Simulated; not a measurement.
**Single-point calculation, with input and output: VPt**

The run: single-point calculation of VPt (2 atoms in the cell). Method and program: DFT PBEsol, scalar-relativistic, plane waves, PAW, spin-polarised.

The structure derives from an entry of the Crystallography Open Database. It belongs to a series of runs on one base structure; here: strain +0.025 along x and y, +0.050 along z, atoms carried along. Figures and captions count atoms from 1; the log counts them from 0 in places.

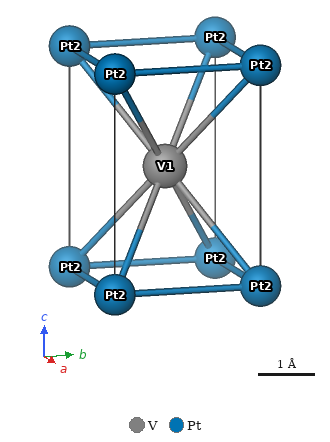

The structure as given in the input (ball-and-stick view of the cell of the calculation, seen slightly off an axis; atoms are numbered from 1 in the order of the input). An atom can appear more than once, as a periodic image. Near neighbours in the periodic cell (some may lie outside the picture): V has 8 Pt at 2.82 Å and 4 V at 2.76 Å; Pt has 4 Pt at 2.76 Å and 8 V at 2.82 Å.

### Input
```yaml
crystal:
  lattice:
    - [2.7614287572, 0.0, 0.0]
    - [0.0, 2.7614287572, 0.0]
    - [0.0, 0.0, 4.074]
  atoms:
    - { symbol: V, position: [0.5, 0.5, 0.5], spin: 0.19 }
    - { symbol: Pt, position: [0.0, 0.0, 0.0] }
basis:
  ecutwfc: 420
kpoints:
  mp_grid: { grid: [18, 18, 12] }
hamiltonian:
  xc: pbesol
scf:
  occupations: { method: gaussian, width: 0.15 }
output:
  forces: true
  stress: true
  eigenvalues: true
  populations: true
  write_density: true
  write_potential: true
  elf: true
  volumetric_format: npy
magnetization:
  spin_polarized: true
```

Hardware: 1 thread of Arm Neoverse V2, 24 GiB of memory available, shared host.

Launched with:
```bash
dft run input.yaml --threads 1 --pin off --max-ram 2560MiB --backend cpu --events-out ev --progress --plain --runs-dir out
```

### The program's output
```
Engine: dft, aarch64-unknown-linux-gnu
Pseudopotentials: kind: paw
Pseudopotential: V, paw, valence charge 13, recommended cutoff 420 eV (normal), V.paw
Pseudopotential: Pt, paw, valence charge 18, recommended cutoff 420 eV (normal), Pt.paw
Functional definition: PBEsol
  exchange = pbesol_x
  correlation = pbesol_c
Crystal: 2 atoms, lattice volume = 31.066 Å³
Basis set: ecut = 420 eV, 617 PW (Γ), exchange–correlation on 40×40×60 points (8 copies of the dense FFT grid, shifted against one another)
Bands: 20, of which v1, the nominal top of the filled ones, is band 16 counted from 1 (15 counted from 0)
Symmetry: 16 space group operations
Space group: P4/mmm (ITA 123), of the structure as read, at distance tolerance 3.1e-5 Å
Magnetic group: BNS 123.339 (UNI 999), of the structure as read, at distance tolerance 3.1e-5 Å
k-points: 385 of 3888
Non-local potential: V, projectors of the file, l = 0: 3, l = 1: 2, l = 2: 3, l = 3: 1
Non-local potential: Pt, projectors of the file, l = 0: 3, l = 1: 2, l = 2: 2, l = 3: 1
PAW form: soft (Blöchl's): semilocal exchange-correlation on the pseudo side does not see the compensation charge
PAW frozen core: V, regenerated for the run's functional, and the local potential with it (the file was generated under x = pbe(κ = 0.804, μ = 0.2195149727645171), c = pbe(β = 0.06672455060314922))
PAW frozen core: Pt, regenerated for the run's functional, and the local potential with it (the file was generated under x = pbe(κ = 0.804, μ = 0.2195149727645171), c = pbe(β = 0.06672455060314922))
PAW one-centre angular grid: V, 590 points (default); XC on 64 Gauss nodes
PAW one-centre angular grid: Pt, 590 points (default); XC on 64 Gauss nodes
Initial density: superposition of atomic densities (chi_scale 0.1, normalization cell)
Starting moments: Σ|m| = 0.19 μB on 1 of 2 sites
Initial wavefunctions: pseudopotential atomic-orbital guess
Functional: x = pbesol(κ = 0.804, μ = 0.12345679012345678), c = pbesol(β = 0.046)
SCF iter   1: F=—  HF=-15271.544672 eV  |F-HF|=—  |Δ(HF+E_count)|=         —  Δρ=6.55e-2 (↑6.55e-2 ↓6.25e-2)  dr2=6.65e0  dr2_m=1.87e-2  M=0.016 μB ∫|m|=0.031 μB  β_m=0.30  ethr=3.10e-3  ⟨swp⟩=3.9  Hψ=56249  notcnv=0
Mixer restart at iter 1: flushing history
preconditioner: auto → none  [metal: Δε(μ)=0.006 eV  Ē_g=5.440 eV  σ=0.150 eV  W_gap=0.02  n_scr=6 (ndim 8)  ℏωp=25.8 eV  f_vac=0.000  D(μ)=1.18/eV (n_scr^D=6)  sad-step TF]
SCF iter   2: F=—  HF=-15270.494136 eV  |F-HF|=—  |Δ(HF+E_count)|=    1.05e0  Δρ=3.93e-2 (↑3.93e-2 ↓3.69e-2)  dr2=2.33e0  dr2_m=9.51e-3  M=0.016 μB ∫|m|=0.028 μB  β_m=0.50  ethr=3.10e-3  ⟨swp⟩=2.2  Hψ=29464  notcnv=0  defer=160
SCF iter   3: F=—  HF=-15269.964847 eV  |F-HF|=—  |Δ(HF+E_count)|=   5.29e-1  Δρ=6.47e-3 (↑5.77e-3 ↓6.47e-3)  dr2=1.87e-2  dr2_m=7.65e-4  M=0.010 μB ∫|m|=0.016 μB  β_m=0.62  ethr=3.10e-3  ⟨swp⟩=2.2  Hψ=25556  notcnv=0  defer=160
SCF iter   4: F=—  HF=-15269.984450 eV  |F-HF|=—  |Δ(HF+E_count)|=   1.96e-2  Δρ=4.64e-3 (↑4.64e-3 ↓3.27e-3)  dr2=2.80e-2  dr2_m=1.81e-4  M=0.005 μB ∫|m|=0.008 μB  β_m=0.51  ethr=6.04e-5  ⟨swp⟩=2.0  Hψ=35366  notcnv=0  defer=62
SCF iter   5: F=—  HF=-15269.979091 eV  |F-HF|=—  |Δ(HF+E_count)|=   5.36e-3  Δρ=2.56e-3 (↑1.62e-3 ↓2.56e-3)  dr2=7.08e-3  dr2_m=1.14e-4  M=0.004 μB ∫|m|=0.007 μB  β_m=0.44  ethr=6.04e-5  ⟨swp⟩=2.1  Hψ=26024  notcnv=0  defer=62
SCF iter   6: F=—  HF=-15269.980233 eV  |F-HF|=—  |Δ(HF+E_count)|=   1.14e-3  Δρ=1.08e-3 (↑4.76e-4 ↓1.08e-3)  dr2=9.19e-4  dr2_m=4.14e-5  M=0.003 μB ∫|m|=0.004 μB  β_m=0.70  ethr=2.28e-5  ⟨swp⟩=1.2  Hψ=19541  notcnv=0  defer=62
SCF iter   7: F=—  HF=-15269.980639 eV  |F-HF|=—  |Δ(HF+E_count)|=   4.06e-4  Δρ=2.78e-4 (↑1.21e-4 ↓2.78e-4)  dr2=4.95e-5  dr2_m=3.52e-6  M=0.001 μB ∫|m|=0.001 μB  β_m=0.73  ethr=2.96e-6  ⟨swp⟩=2.0  Hψ=19336  notcnv=0  defer=62
SCF iter   8: F=—  HF=-15269.980647 eV  |F-HF|=—  |Δ(HF+E_count)|=   8.40e-6  Δρ=3.90e-5 (↑2.31e-5 ↓3.90e-5)  dr2=6.86e-7  dr2_m=1.97e-7  M=0.000 μB ∫|m|=0.000 μB  β_m=0.87  ethr=1.60e-7  ⟨swp⟩=2.1  Hψ=21467  notcnv=0  defer=62
SCF iter   9: F=—  HF=-15269.980647 eV  |F-HF|=—  |Δ(HF+E_count)|=   8.49e-8  Δρ=1.43e-5 (↑1.43e-5 ↓1.08e-5)  dr2=3.36e-7  dr2_m=1.47e-9  M=0.000 μB ∫|m|=0.000 μB  β_m=0.85  ethr=2.21e-9  ⟨swp⟩=2.0  Hψ=21427  notcnv=0  defer=62
SCF iter  10: F=—  HF=-15269.980647 eV  |F-HF|=—  |Δ(HF+E_count)|=   9.03e-9  Δρ=5.11e-6 (↑5.11e-6 ↓3.73e-6)  dr2=4.36e-8  dr2_m=1.98e-10  M=0.000 μB ∫|m|=0.000 μB  β_m=0.92  ethr=1.08e-9  ⟨swp⟩=1.5  Hψ=15882  notcnv=0  defer=62
SCF iter  11: F=—  HF=-15269.980647 eV  |F-HF|=—  |Δ(HF+E_count)|=   1.87e-9  Δρ=1.23e-6 (↑1.23e-6 ↓1.02e-6)  dr2=2.55e-9  dr2_m=6.52e-12  M=0.000 μB ∫|m|=0.000 μB  β_m=0.93  ethr=1.41e-10  ⟨swp⟩=1.9  Hψ=16928  notcnv=0  defer=62
SCF iter  12: F=-15269.980647 eV  HF=-15269.980647 eV  |F-HF|=5.71e-10  |Δ(HF+E_count)|=  2.69e-10  Δρ=5.09e-7 (↑5.09e-7 ↓5.09e-7)  dr2=6.10e-10  dr2_m=1.20e-13  M=0.000 μB ∫|m|=0.000 μB  ethr=8.21e-12  ⟨swp⟩=4.5  Hψ=67954  notcnv=0
SCF 1 converged in 12 iterations: F = -15269.980647 eV  dr2 = 6.10e-10
  greatest PAW one-centre occupation: 1.000 electrons in one spin orbital (limit 2), on the Pt atom at site 1 (counted from 0), in its partial waves of l = 0
```

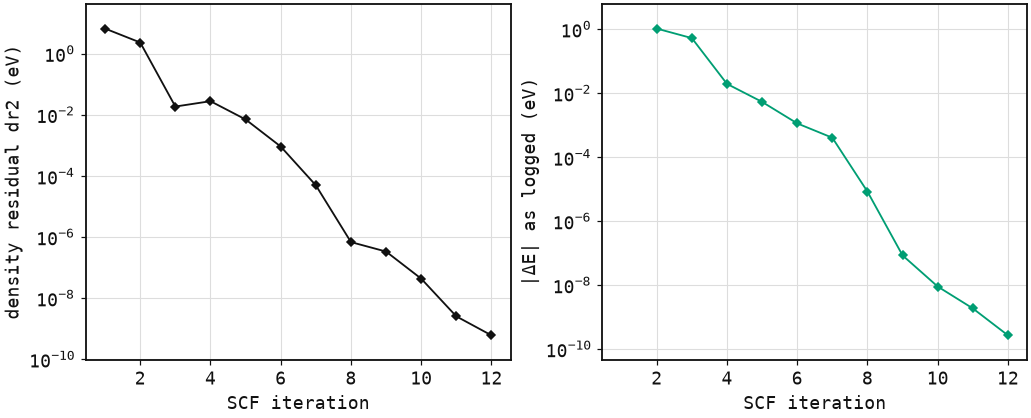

Convergence of the self-consistent field: density residual dr2 and size of the energy change against the SCF iteration. The residual falls almost steadily, with no more than small rises.

```
WARN: the starting moments were not kept: the SCF closed with an absolute magnetisation of 3.5e-7 μB, where they sum to 0.19 μB in size (1 site). That is at most 0.1 of that sum. Measured as dr2_m measures the in/out step, that magnetisation stands 6.0e-14 eV from none, at or under the dr2_threshold of 1.0e-7 eV: it is no larger than a step whose dr2_m would equal this threshold. The system may hold no moment; this SCF shows only that its start led to no more than that. To try another start: raise the starting moments (crystal.atoms[].spin, magnetization.per_species, magnetization.initial_magnetization, or on a non-collinear deck that types none of these the spinor_matrix: blocks that start its atoms; where the total moment is fixed, keep their sum and leave initial_magnetization as it is; typed ones take the place of any that the run laid by itself, positive ones on a crystal's lanthanoids without a Hubbard term where scf.initial_density.shell_occupations: [] is typed) or, if the notice of its spin-set hold's release reads "site moments contracting" or "site moments show no strong build", lengthen the hold (scf.mixing.spin_hold: { on: { confirm: 4 } }). Each may lead to a state that holds a moment. A second SCF, from the converged charge density, with the starting moments and any scf.initial_density.shell_occupations laid on it anew, would have followed, and was not run: the deck does not ask for one (magnetization.retry_lost_moments is false, the default). To let it run, set magnetization.retry_lost_moments: true and run the deck again, where that key's refused combinations let it; where memory then withholds it, that run's warning says so.
SCF converged after 12 iterations
Magnetization: 0.0000 μB (15.5000 up, 15.5000 down)
Absolute magnetization: 0.0000 μB (∫|ρ↑−ρ↓|, with the PAW one-centre terms)
Spin contamination: 0.0000 ħ² per cell (⟨S²⟩ above its minimum at these occupations)
Per-site moments (μB) at R_I (Å): [(9.384588874331994e-8, 1.139089362345), (-2.054002314035394e-8, 1.139089362345)]
Free energy (F): -15269.980647 eV
Harris-Foulkes:  -15269.980647 eV  (|F-HF|=5.71e-10)
Internal energy: -15269.964408 eV  (E = F + TS)
E sigma→0 (E₀):  -15269.972528 eV
Entropy (-TS):   -0.016239 eV (-8.119 meV/atom)
Fermi energy:    18.440775 eV
--- Per-component energies (eV) ---
  E_band       = -350.977170
  E_kinetic    = 967.315829
  E_local      = -2578.157115  (includes V_loc(G=0)·N_el)
  E_nonlocal   = 156.059603
  E_hartree    = 1027.587657
  E_xc         = -388.418152
  E_vxc        = -465.375413  (∫ρ·V_xc dr)
  E_paw        = -10400.945115  (= ΣΔE_a)
  E_vpaw       = -485.995875  (= ΣTr[D̂ρ^β])
  E_aug_tail   = 0.000463  (compensation charges beyond the density's cutoff)
  E_ewald      = -4053.844239
  E_core_change = 0.436660  (= ΣΔE_core)
  E_smearing   = -0.016239  (= −TS)
  E_closure    = 0.000000  (closes the sum)
  Σ components = -15269.980647   (vs F -15269.980647, Δ=0.00e0)
--- Forces (eV/Å), atoms counted from 1 ---
  atom   1  V      0.00000000    -0.00000000     0.00000000
  atom   2  Pt    -0.00000000     0.00000000     0.00000000
  max |Σ_I F_I| component: 4.32e-29 eV/Å
--- Stress (GPa, compression-positive) ---
      -22.905866       0.000000       0.000000
        0.000000     -22.905866       0.000000
        0.000000       0.000000     -26.568736
  P = ⅓ Tr σ = -24.1268 GPa (-241.268 kbar)
--- Band table (eV; the first three rows and the last of 770) ---
  k-point 0 ↑: bands = ["-80.4568", "-45.8472", "-34.5838", "-34.4772", "-34.4772", "-19.9032", "-19.5086", "-19.5086", "9.6639", "12.6571", "12.7491", "15.8865", "15.8865", "17.3607", "17.3777", "18.4178", "19.9880", "20.3208", "20.3208", "20.4570"]
  k-point 1 ↑: bands = ["-80.4568", "-45.8473", "-34.5837", "-34.4772", "-34.4772", "-19.9042", "-19.5087", "-19.5087", "9.7312", "12.6695", "12.7839", "15.9092", "15.9092", "17.3321", "17.3824", "18.3209", "19.7053", "20.2531", "20.2531", "20.4494"]
  k-point 2 ↑: bands = ["-80.4567", "-45.8474", "-34.5834", "-34.4772", "-34.4772", "-19.9068", "-19.5089", "-19.5089", "9.9256", "12.7039", "12.8861", "15.9735", "15.9735", "17.2537", "17.3956", "17.9555", "19.1298", "20.0697", "20.0697", "20.4287"]
  k-point 384 ↓: bands = ["-80.4335", "-45.7659", "-34.7091", "-34.7091", "-34.5351", "-19.8389", "-19.8131", "-19.8131", "12.6850", "13.9835", "13.9835", "16.0035", "16.2318", "17.0025", "17.0025", "18.7501", "19.2710", "21.1869", "25.7153", "25.7153"]
--- Löwdin populations: 2 sites ---
  site symbol       q [e]    m [muB]
     0      V     12.7409     0.0000
     1     Pt     17.8961    -0.0000
  spilling = 0.011710 (of n_electrons = 31.000000)
```

### File populations.tsv
```
# site	symbol	l	j	q_up	q_dn
# orbitals = lowdin
# n_electrons = 31.000000
# spilling = 0.011710
0	V	0_3S	-	0.995663	0.995663
0	V	0_4S	-	0.434523	0.434523
0	V	1_3P	-	2.997574	2.997574
0	V	2_3D	-	1.942686	1.942685
1	Pt	0_5S	-	0.989495	0.989495
1	Pt	0_6S	-	0.534298	0.534298
1	Pt	1_5P	-	2.997802	2.997802
1	Pt	2_5D	-	4.426453	4.426453
```

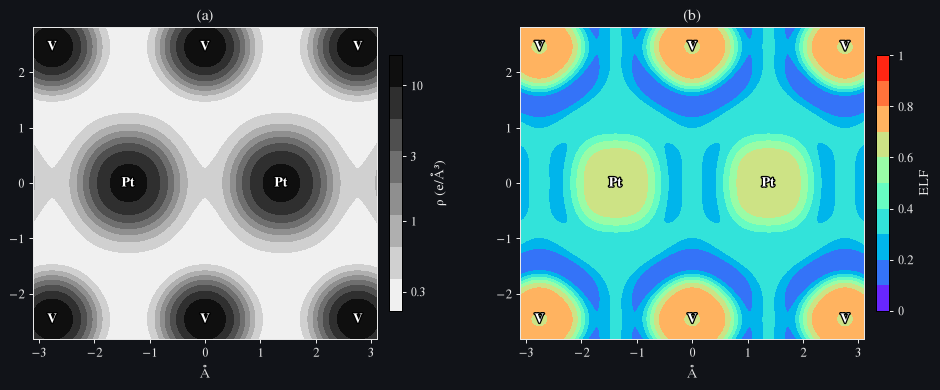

(a) valence charge density (pseudo); (b) ELF on the (011̄) plane of the conventional cell. Atoms in the plane: V and Pt. V–V (2.76 Å): the density is about 0.24 e/Å³ at the midpoint; the ELF is about 0.30 at the midpoint; no localised pair between them. Pt–Pt (2.76 Å): ρ is about 0.4 e/Å³ halfway; the ELF is about 0.35 at the midpoint (no shared electron pair). V–Pt (2.82 Å): ρ at the midpoint is about 0.3 e/Å³, with its minimum of 0.26 e/Å³ about 1.2 Å from V; the ELF is about 0.35 at the midpoint; no localised pair between them. Away from the nuclei the density in this plane falls to 0.22 e/Å³ at its lowest. The strong features right at V and Pt lie inside the PAW spheres (semicore, d or f shells) and say nothing about bonding. In a PAW calculation such maps are meaningful between the atoms, not at the nuclei.

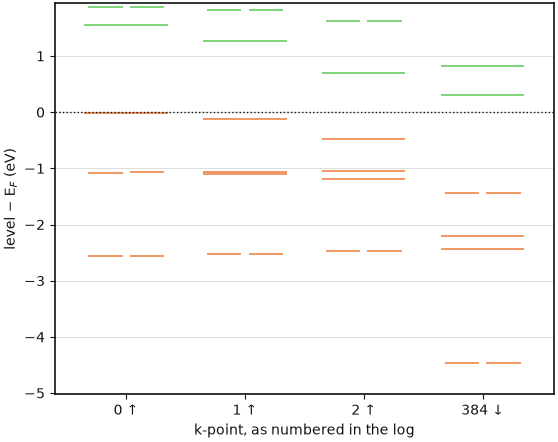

Kohn–Sham levels near the Fermi level (dotted) at the few k-points that the log prints; levels within 0.02 eV of each other stand side by side. The system is metallic on the full mesh.

### Key numbers

| quantity | value |
| --- | --- |
| outcome | converged |
| space group (tolerance 0.01 Å) | P4/mmm (123) |
| electrons treated | 31 |
| free energy | −15269.9806 eV |
| Fermi energy | 18.441 eV |
| gap on the k-point mesh | none (metallic) |
| net moment of the cell | 0.00 μB |
| integrated absolute moment | 0.00 μB |
| pressure | −24.13 GPa |
| largest force (length of the vector) | under 0.001 eV/Å |
| wall time | 36 s |
| peak memory | 0.61 GiB |

### Notes

Warnings of the run: some starting moments were not kept. Spin–orbit coupling is left out, which matters for Pt. The cell is under a tension of 24 GPa at this level, so it is not at its equilibrium volume.
